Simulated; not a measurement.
# SrMn₂As₂: spin-wave dispersion

SrMn₂As₂ in the trigonal space group P3̄m1; a = 4.076 Å and c = 7.351 Å. Magnons computed with PBEsol, from exchange couplings between the atomic moments.

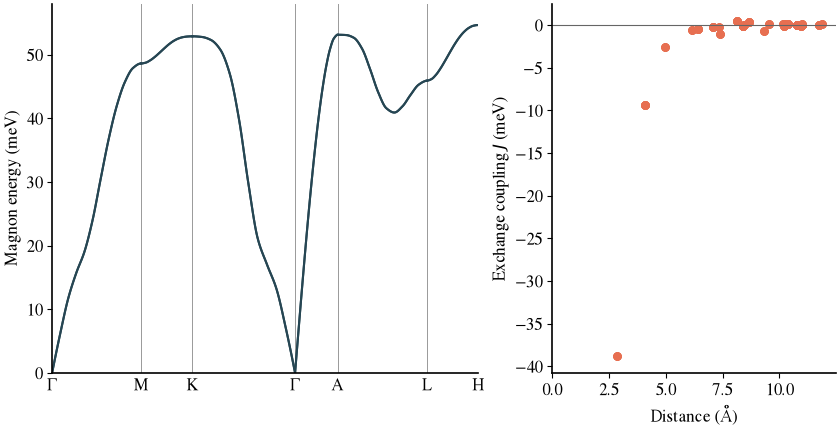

The order computed is antiferromagnetic, with moments of 3.26 μB on Mn. It is the lowest of the few orders that were tried for this material, which needn't be the order found in nature. Two branches, one for each magnetic atom of the cell and coinciding, reach up to 54.7 meV, at H. From Γ towards M the energy starts out roughly in proportion to the wavevector, as it should in an antiferromagnet. The right-hand panel shows the strongest couplings. The largest, −38.8 meV between Mn atoms 2.88 Å apart, favours antiparallel moments. Energies are minus the sum of J e·e′ over all pairs, each counted twice, with unit vectors e. The energy of a magnon is set by couplings divided by the moment that turns. Here that is 3.6 μB an atom, more than the 3.3 μB inside the region counted as the atom: part of the spin density lies outside it. The calculation is adiabatic: no gap from magnetic anisotropy, and no damping, which in a metal can wash out the upper branches.

Measured cost: 30 min on 4 threads of Arm Neoverse V2, shared host (SCF, exchange couplings and bands, from a saved state, PBEsol, spin-polarised, SrMn2As2, 5 atoms, k-mesh 12×12×6, cutoff 420 eV). The earlier runs whose files it reads are not counted.
